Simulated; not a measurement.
**Run report: AlPt, single-point calculation**

The run: single-point calculation of AlPt (8 atoms in the cell). Method and program: DFT, PBEsol, plane waves, PAW, Ueff = 6 eV on Pt d, no spin polarisation.

The structure derives from a Materials Project entry. Figures and captions count atoms from 1; the log counts them from 0 in places.

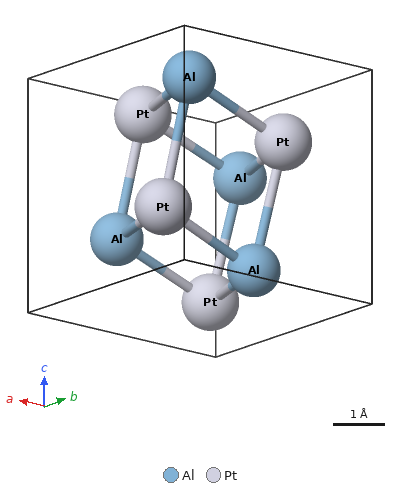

*The input geometry (ball-and-stick view of the cell of the calculation, seen at an oblique angle).*

Summary

- outcome: converged
- space group (tolerance 0.01 Å): P2₁3 (198)
- electrons treated: 84
- free energy: −51641.7232 eV
- Fermi energy: 16.729 eV
- gap on the k-point mesh: none (metallic)
- pressure: 1.03 GPa
- largest force (length of the vector): 0.777 eV/Å
- hardware: 2 threads of Arm Neoverse N1, 16 GiB of memory available, shared host
- wall time: 29 s (CPU time 58 s)
- peak memory: 0.58 GiB

Remarks

Settings chosen away from the usual ones: hamiltonian.hubbard set to {"sites": [{"species": "Pt", "l": "d", "u_eff": 6.0}], "double_counting": "amf"}. Spin–orbit coupling is left out, which matters for Pt.

Input
```yaml
crystal:
  lattice:
    - [4.8685043982, 0.0, 0.0]
    - [0.0, 4.8685043982, 0.0]
    - [0.0, 0.0, 4.8685043982]
  atoms:
    - { symbol: Al, position: [0.8435940128, 0.8435940128, 0.8435940128] }
    - { symbol: Al, position: [0.6564059872, 0.1564059872, 0.3435940128] }
    - { symbol: Al, position: [0.3435940128, 0.6564059872, 0.1564059872] }
    - { symbol: Al, position: [0.1564059872, 0.3435940128, 0.6564059872] }
    - { symbol: Pt, position: [0.1658416956, 0.1658416956, 0.1658416956] }
    - { symbol: Pt, position: [0.3341583044, 0.8341583044, 0.6658416956] }
    - { symbol: Pt, position: [0.6658416956, 0.3341583044, 0.8341583044] }
    - { symbol: Pt, position: [0.8341583044, 0.6658416956, 0.3341583044] }
basis:
  ecutwfc: 420
kpoints:
  mp_grid: { grid: [8, 8, 8] }
hamiltonian:
  xc: pbesol
  hubbard: { sites: [{ species: Pt, l: d, u_eff: 6.0 }], double_counting: amf }
scf:
  occupations: { method: gaussian, width: 0.15 }
output:
  forces: true
  eigenvalues: true
  stress: true
```

Command:
```bash
dft run input.yaml --threads 2 --pin off --max-ram 5120MiB --backend cpu --events-out ev --progress --plain --runs-dir out
```

Log
```
Al: projections on atomic orbitals take those of the free atom [Ne] 3s2 3p1, of charge +0.00 (hamiltonian.pseudopotentials.projection_atoms); the dataset's partial waves leave at most 3.3e-8 of an orbital's norm unspanned inside its sphere
Pt: projections on atomic orbitals take those of the free atom [Kr 4d10 4f14] 5s2 5p6 5d9 6s1, of charge +0.00 (hamiltonian.pseudopotentials.projection_atoms); the dataset's partial waves leave at most 9.1e-5 of an orbital's norm unspanned inside its sphere
Engine: dft, aarch64-unknown-linux-gnu
Pseudopotentials: kind: paw
Pseudopotential: Al, paw, valence charge 3, recommended cutoff 420 eV (normal), Al.paw
Pseudopotential: Pt, paw, valence charge 18, recommended cutoff 420 eV (normal), Pt.paw
Functional definition: PBEsol
  exchange = pbesol_x
  correlation = pbesol_c
Crystal: 8 atoms, lattice volume = 115.395 Å³
Basis set: ecut = 420 eV, 2301 PW (Γ), exchange–correlation on 72×72×72 points (8 copies of the dense FFT grid, shifted against one another)
Bands: 51, of which v1, the nominal top of the filled ones, is band 42 counted from 1 (41 counted from 0)
Symmetry: 12 space group operations
Space group: P213 (ITA 198), of the structure as read, at distance tolerance 4.9e-5 Å
k-points: 45 of 512 (time reversal used)
Non-local potential: Al, projectors of the file, l = 0: 2, l = 1: 2, l = 2: 1
Non-local potential: Pt, projectors of the file, l = 0: 3, l = 1: 2, l = 2: 2, l = 3: 1
PAW form: soft (Blöchl's): semilocal exchange-correlation on the pseudo side does not see the compensation charge
PAW frozen core: Al, regenerated for the run's functional, and the local potential with it (the file was generated under x = pbe(κ = 0.804, μ = 0.2195149727645171), c = pbe(β = 0.06672455060314922))
PAW frozen core: Pt, regenerated for the run's functional, and the local potential with it (the file was generated under x = pbe(κ = 0.804, μ = 0.2195149727645171), c = pbe(β = 0.06672455060314922))
PAW one-centre angular grid: Al, 110 points (default); XC on 64 Gauss nodes
PAW one-centre angular grid: Pt, 590 points (default); XC on 64 Gauss nodes
Initial density: superposition of atomic densities (chi_scale 0.1, normalization cell, long waves of neutral atoms under a Hubbard term (reshape's long-wave potential 0.00 eV rms, cloud 2.57 Å wide))
Initial wavefunctions: pseudopotential atomic-orbital guess
Functional: x = pbesol(κ = 0.804, μ = 0.12345679012345678), c = pbesol(β = 0.046)
SCF iter   1: F=—  HF=-51645.826936 eV  |F-HF|=—  |Δ(HF+E_count)|=         —  Δρ=1.08e-1  dr2=1.71e1  ethr=3.10e-3  ⟨swp⟩=7.5  Hψ=9209  notcnv=0  defer=4
preconditioner: auto → Kerker (q_TF=auto, 2.588 Å⁻¹)  [metal: Δε(μ)=0.157 eV  Ē_g=7.765 eV  σ=0.150 eV  W_gap=0.49  n_scr=32 (ndim 8)  ℏωp=24.9 eV  f_vac=0.000  D(μ)=0.72/eV (n_scr^D=0)]
SCF iter   2: F=—  HF=-51641.897187 eV  |F-HF|=—  |Δ(HF+E_count)|=    3.93e0  Δρ=3.11e-2  dr2=9.20e-1  ethr=3.10e-3  ⟨swp⟩=2.4  Hψ=4670  notcnv=0  defer=108
SCF iter   3: F=—  HF=-51641.741893 eV  |F-HF|=—  |Δ(HF+E_count)|=   1.55e-1  Δρ=1.34e-2  dr2=1.25e-1  ethr=1.10e-3  ⟨swp⟩=2.6  Hψ=3744  notcnv=0  defer=108
SCF iter   4: F=—  HF=-51641.726158 eV  |F-HF|=—  |Δ(HF+E_count)|=   1.57e-2  Δρ=2.41e-3  dr2=6.49e-3  ethr=1.49e-4  ⟨swp⟩=2.0  Hψ=3973  notcnv=0  defer=108
SCF iter   5: F=—  HF=-51641.723241 eV  |F-HF|=—  |Δ(HF+E_count)|=   2.92e-3  Δρ=2.97e-4  dr2=9.61e-5  ethr=7.72e-6  ⟨swp⟩=2.8  Hψ=3364  notcnv=0  defer=108
SCF iter   6: F=—  HF=-51641.723183 eV  |F-HF|=—  |Δ(HF+E_count)|=   5.78e-5  Δρ=7.14e-5  dr2=5.24e-6  ethr=1.14e-7  ⟨swp⟩=2.1  Hψ=2605  notcnv=0  defer=108
SCF iter   7: F=—  HF=-51641.723181 eV  |F-HF|=—  |Δ(HF+E_count)|=   1.24e-6  Δρ=1.44e-5  dr2=1.80e-7  ethr=6.23e-9  ⟨swp⟩=2.1  Hψ=3339  notcnv=0  defer=108
SCF iter   8: F=-51641.723181 eV  HF=-51641.723181 eV  |F-HF|=8.04e-9  |Δ(HF+E_count)|=   3.50e-8  Δρ=3.31e-6  dr2=1.38e-8  ethr=1.19e-10  ⟨swp⟩=10.7  Hψ=9475  notcnv=0
SCF 1 converged in 8 iterations: F = -51641.723181 eV  dr2 = 1.38e-8
  greatest PAW one-centre occupation: 1.000 electrons in one spin orbital (limit 2), on the Pt atom at site 6 (counted from 0), in its partial waves of l = 0
SCF converged after 8 iterations
Free energy (F): -51641.723181 eV
Harris-Foulkes:  -51641.723181 eV  (|F-HF|=8.04e-9)
Internal energy: -51641.705327 eV  (E = F + TS)
E sigma→0 (E₀):  -51641.714254 eV
Entropy (-TS):   -0.017855 eV (-2.232 meV/atom)
Fermi energy:    16.728648 eV
--- Per-component energies (eV) ---
  E_band       = -873.440916
  E_kinetic    = 2662.749011
  E_local      = -8608.122660  (includes V_loc(G=0)·N_el)
  E_nonlocal   = 847.344609
  E_hartree    = 3372.558343
  E_xc         = -1208.752760
  E_vxc        = -1339.167341  (∫ρ·V_xc dr)
  E_hubbard    = -0.012379  (on-site DFT+U / exact-exchange correction)
  E_vhub       = -0.024756  (the Hubbard potential's part of the band-sum identity)
  E_paw        = -39085.258421  (= ΣΔE_a)
  E_vpaw       = -1181.347376  (= ΣTr[D̂ρ^β])
  E_aug_tail   = 0.000714  (compensation charges beyond the density's cutoff)
  E_ewald      = -9623.436264
  E_core_change = 1.224481  (= ΣΔE_core)
  E_smearing   = -0.017855  (= −TS)
  E_closure    = 0.000000  (closes the sum)
  Σ components = -51641.723181   (vs F -51641.723181, Δ=0.00e0)
DFT+U double counting: amf (around mean field; hamiltonian.hubbard.double_counting)
--- Forces (eV/Å), atoms counted from 1 ---
  atom   1  Al    -0.04016050    -0.04016050    -0.04016050
  atom   2  Al     0.04016050     0.04016050    -0.04016050
  atom   3  Al    -0.04016050     0.04016050     0.04016050
  atom   4  Al     0.04016050    -0.04016050     0.04016050
  atom   5  Pt    -0.44881941    -0.44881941    -0.44881941
  atom   6  Pt     0.44881941     0.44881941    -0.44881941
  atom   7  Pt    -0.44881941     0.44881941     0.44881941
  atom   8  Pt     0.44881941    -0.44881941     0.44881941
  max |Σ_I F_I| component: 1.11e-16 eV/Å
--- Stress (GPa, compression-positive) ---
        1.031522      -0.000000       0.000000
       -0.000000       1.031522       0.000000
        0.000000       0.000000       1.031522
  P = ⅓ Tr σ = 1.0315 GPa (10.315 kbar)
--- Band table (eV; the first three rows and the last of 45) ---
  k-point 0: bands = ["-81.9528", "-81.9471", "-81.9471", "-81.9471", "-36.2278", "-36.2278", "-36.2278", "-36.1768", "-36.1654", "-36.1654", "-36.1654", "-36.1208", "-36.1208", "-36.0983", "-36.0983", "-36.0983", "5.5097", "9.7214", "9.7214", "9.7214", "11.3845", "11.3845", "11.3845", "11.6765", "11.6765", "11.6765", "12.3809", "12.7169", "12.7169", "12.7169", "12.7632", "12.7632", "13.7699", "13.7699", "13.7699", "14.5469", "14.5469", "14.9029", "14.9029", "14.9029", "16.3829", "16.3829", "16.3829", "20.7294", "20.7294", "20.7294", "20.8704", "20.8704", "21.1221", "21.9791", "21.9791"]
  k-point 1: bands = ["-81.9527", "-81.9478", "-81.9471", "-81.9467", "-36.2319", "-36.2284", "-36.2220", "-36.1783", "-36.1736", "-36.1673", "-36.1551", "-36.1202", "-36.1188", "-36.1000", "-36.0997", "-36.0977", "5.6254", "9.4544", "9.7662", "9.8430", "11.2906", "11.3177", "11.4062", "11.4930", "11.6286", "12.0134", "12.3777", "12.3906", "12.5764", "12.7108", "12.8420", "13.0759", "13.6625", "13.7568", "13.9470", "14.4634", "14.5068", "14.5139", "14.9175", "15.3467", "16.0516", "16.2737", "17.2007", "19.9585", "20.3139", "20.4312", "20.4375", "20.7865", "21.1497", "22.0156", "22.4108"]
  k-point 2: bands = ["-81.9522", "-81.9486", "-81.9469", "-81.9464", "-36.2341", "-36.2300", "-36.2147", "-36.1829", "-36.1789", "-36.1717", "-36.1440", "-36.1186", "-36.1140", "-36.1035", "-36.1025", "-36.0983", "5.9675", "8.8860", "9.8719", "9.9401", "11.0382", "11.1824", "11.4280", "11.6016", "11.6795", "12.1105", "12.1503", "12.2804", "12.4590", "12.8760", "12.9847", "13.3280", "13.5655", "13.7635", "14.1100", "14.1554", "14.3309", "14.4778", "15.1179", "15.2181", "16.0031", "16.2850", "18.0779", "19.3410", "19.4753", "19.8686", "20.0083", "20.8837", "21.4100", "22.0056", "22.2442"]
  k-point 44: bands = ["-81.9486", "-81.9486", "-81.9486", "-81.9486", "-36.2228", "-36.2228", "-36.2228", "-36.2228", "-36.1518", "-36.1518", "-36.1518", "-36.1518", "-36.0993", "-36.0993", "-36.0993", "-36.0993", "9.3223", "9.3223", "9.3223", "9.3223", "10.7576", "10.7576", "10.7576", "10.7576", "11.9737", "11.9737", "11.9737", "11.9737", "12.4197", "12.4197", "12.4197", "12.4197", "13.9845", "13.9845", "13.9845", "13.9845", "14.1508", "14.1508", "14.1508", "14.1508", "15.8409", "15.8409", "15.8409", "15.8409", "23.4632", "23.4632", "23.4632", "23.4632", "24.0207", "24.0207", "24.0207"]
Occupation matrices written to [file]
```

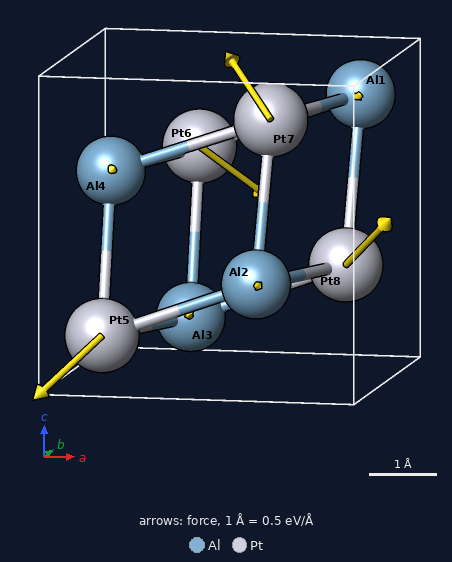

*Forces on the atoms as yellow arrows (ball-and-stick view of the cell of the calculation, seen slightly off an axis; atoms are numbered from 1 in the order of the input).*

The largest act on all 4 Pt atoms (0.78 eV/Å). The geometry is not a stationary point of this energy.

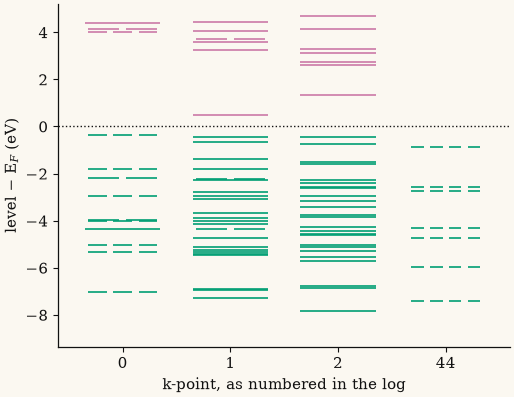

*Kohn–Sham levels near the Fermi level (dotted) at the few k-points that the log prints; levels within 0.02 eV of each other stand side by side.*

The system is metallic on the full mesh.
